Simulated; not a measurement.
# CH₆AlBO: Born-Oppenheimer dynamics

Aim: follow CH₆AlBO for 20 steps with a Langevin thermostat (700 K) and see how far bonds stretch and how energy moves between motion and potential.

Computed with an electronic-structure code, Gaussian basis. Level: PBE/def2-SVP with D3(BJ) dispersion.

**1. Structure used throughout**

The geometry comes from an earlier relaxation with PBE0-D4 in a triple-zeta def2 set; it is a stationary point, not always the lowest conformer.

SMILES `[CH3][AlH][BH]O`, 10 atoms, charge 0, spin multiplicity 1.

Atoms are counted from 1 here; the program's logs count them from 0.

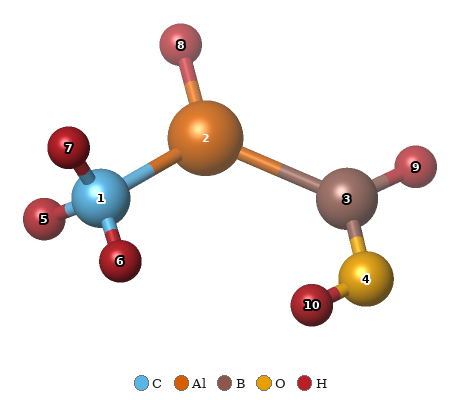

The structure; carbon blue, aluminium orange, boron brown, oxygen amber, hydrogen red; atoms are numbered from 1 in the order of the file.

**2. Dynamics**

File in.yaml:

```yaml
crystal:
  periodic: [false, false, false]
  atoms:
    - {symbol: C, position_ang: [-1.564573, 0.529875, -0.299619]}
    - {symbol: Al, position_ang: [0.258972, 0.165088, -0.932063]}
    - {symbol: B, position_ang: [1.755630, -0.618653, 0.433626]}
    - {symbol: O, position_ang: [1.467553, -0.881620, 1.733705]}
    - {symbol: H, position_ang: [-2.289370, -0.067293, -0.865133]}
    - {symbol: H, position_ang: [-1.735415, 0.330261, 0.761969]}
    - {symbol: H, position_ang: [-1.830290, 1.577287, -0.482823]}
    - {symbol: H, position_ang: [0.563005, 0.468303, -2.469397]}
    - {symbol: H, position_ang: [2.898969, -0.864256, 0.143651]}
    - {symbol: H, position_ang: [0.558519, -0.690291, 1.978885]}
basis:
  gaussian: {orbitals: def2-SVP}
hamiltonian: {xc: {name: PBE}, dispersion: d3bj}
md: {timestep: 0.5 fs, n_steps: 20, ensemble: nvt_langevin, temperature: 700, initial_velocities: maxwell_boltzmann, friction: 0.01, seed: 37}
```

Launch:

```console
> dft run in.yaml --threads 2 --pin off --events-out ev --progress --plain --max-ram 4352MiB
```

The log of the run (excerpt; [...] marks lines left out):

```text
Functional definition: PBE
  name "PBE"
  cite "Perdew, Burke & Ernzerhof, Phys. Rev. Lett. 77, 3865 (1996) doi:10.1103/PhysRevLett.77.3865"
  parent pbe
[...]
996 factors; their error is unknown
[...]
mean field -10441.50371601 eV, -383.7181840580 hartree, gradient 6.8e-5 eV, S^2 0.000000; 0 other end points of the search recorded, 0 dependent functions left out
[...]
reference -10441.50375543 eV, -383.7181855065 hartree; 19, 19 occupied and 71, 71 virtual orbitals, 996 factors
md step     0: t =     0.00 fs  T =   630.0 K  F+E_penalty+E_count = -10441.65750192 eV  E_kin = 0.814338 eV  (26 SCF iters)
[...]
md step     5: t =     2.50 fs  T =   503.7 K  F+E_penalty+E_count = -10441.52859496 eV  E_kin = 0.651028 eV  (29 SCF iters)
[...]
md step    10: t =     5.00 fs  T =   471.3 K  F+E_penalty+E_count = -10441.39726733 eV  E_kin = 0.609165 eV  (30 SCF iters)
[...]
md step    15: t =     7.50 fs  T =   436.5 K  F+E_penalty+E_count = -10441.31783699 eV  E_kin = 0.564164 eV  (29 SCF iters)
[...]
md step    19: t =     9.50 fs  T =   523.6 K  F+E_penalty+E_count = -10441.38249919 eV  E_kin = 0.676839 eV  (30 SCF iters)
[...]
md step    20: t =    10.00 fs  T =   568.9 K  F+E_penalty+E_count = -10441.41187094 eV  E_kin = 0.735422 eV  (28 SCF iters)
Total energy: -10441.41191028 eV, -383.7148102595 hartree
Atom 0 at    -1.608699     0.592802    -0.256775 Å, force     0.760268     0.260378    -0.514359 eV/Å
Atom 1 at     0.239630     0.137976    -0.887297 Å, force    -0.994262     0.641508     0.069835 eV/Å
Atom 2 at     1.701364    -0.669249     0.365559 Å, force     2.029799    -0.980739     0.232890 eV/Å
Atom 3 at     1.564376    -0.940089     1.718123 Å, force     0.694501     0.339560    -1.220017 eV/Å
Atom 4 at    -2.296834    -0.053345    -0.845718 Å, force    -0.227198     0.228745     0.121898 eV/Å
Atom 5 at    -1.843145     0.547737     0.824006 Å, force    -0.085914    -0.018446    -0.059685 eV/Å
Atom 6 at    -1.682061     1.654427    -0.638502 Å, force    -0.356605    -0.507095     0.261225 eV/Å
Atom 7 at     0.454603     0.645899    -2.385456 Å, force     0.147147    -0.108334    -0.198481 eV/Å
Atom 8 at     2.845241    -1.011088    -0.136492 Å, force    -1.016131     0.100990     0.599449 eV/Å
Atom 9 at     0.776389    -0.453079     1.967243 Å, force    -0.951605     0.043435     0.707245 eV/Å
Dipole moment:    -0.275029     0.075632     0.184017 e Å
```

Wall time 30 s (2 threads of Arm Neoverse V1, shared host).

**3. Frames and traces**

Step by step, with energies from the first frame:

```
time (fs)  T (K)  potential (meV)  B3–H9 (Å)
      0.0    630              0.0      1.205
      0.5    614             16.3      1.194
      1.0    586             44.2      1.185
      1.5    556             76.9      1.178
      2.0    533            106.6      1.174
      2.5    504            128.9      1.173
      3.0    500            150.9      1.175
      3.5    463            177.7      1.180
      4.0    497            205.9      1.189
      4.5    472            234.7      1.201
      5.0    471            260.2      1.217
      5.5    444            284.6      1.233
      6.0    434            307.6      1.248
      6.5    427            324.4      1.261
      7.0    410            335.4      1.272
      7.5    436            339.7      1.281
      8.0    452            335.4      1.290
      8.5    436            323.9      1.295
      9.0    439            304.0      1.298
      9.5    524            275.0      1.298
     10.0    569            245.6      1.295
```

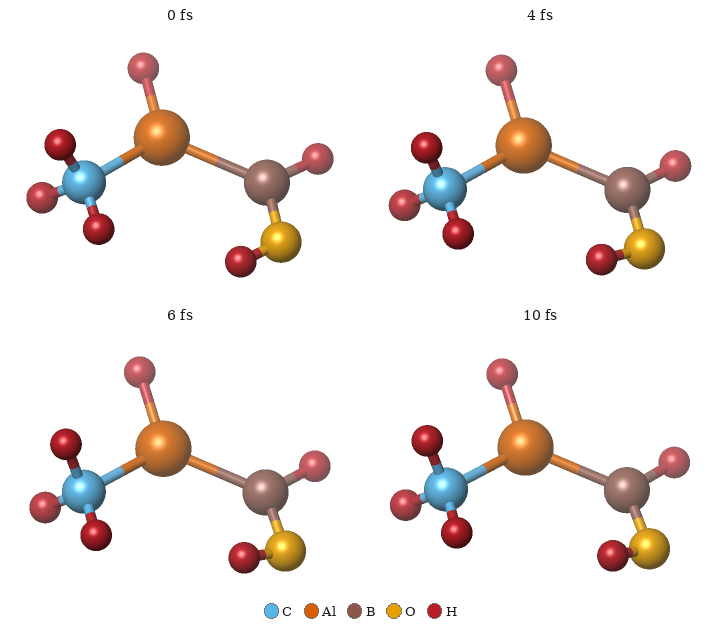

Four frames; sticks are those of the first frame.

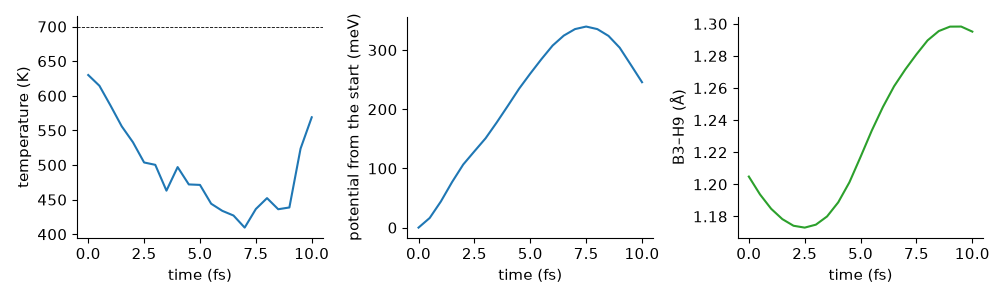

Temperature (the set value dashed), potential energy and the bond that swings most.

Positions (Å) and forces (eV/Å) at 10.0 fs:

```xyz
10

C    -1.609    0.593   -0.257    0.760    0.260   -0.514
Al    0.240    0.138   -0.887   -0.994    0.642    0.070
B     1.701   -0.669    0.366    2.030   -0.981    0.233
O     1.564   -0.940    1.718    0.695    0.340   -1.220
H    -2.297   -0.053   -0.846   -0.227    0.229    0.122
H    -1.843    0.548    0.824   -0.086   -0.018   -0.060
H    -1.682    1.654   -0.639   -0.357   -0.507    0.261
H     0.455    0.646   -2.385    0.147   -0.108   -0.198
H     2.845   -1.011   -0.136   -1.016    0.101    0.599
H     0.776   -0.453    1.967   -0.952    0.043    0.707
```

**4. Outcome**

```
                         quantity                          value
                           length             20 steps of 0.5 fs
temperature, first and last frame                     630, 569 K
         temperature, second half  mean 458 K, from 410 to 569 K
           swing of the potential                        340 meV
                   range of B3–H9               1.173 to 1.298 Å
```

In words: The temperature starts at 630 K and ranges from 410 to 630 K; in so small a system it swings widely. B3–H9 swings most, by 0.13 Å; no bond breaks. A run of 10 fs gives no averages.
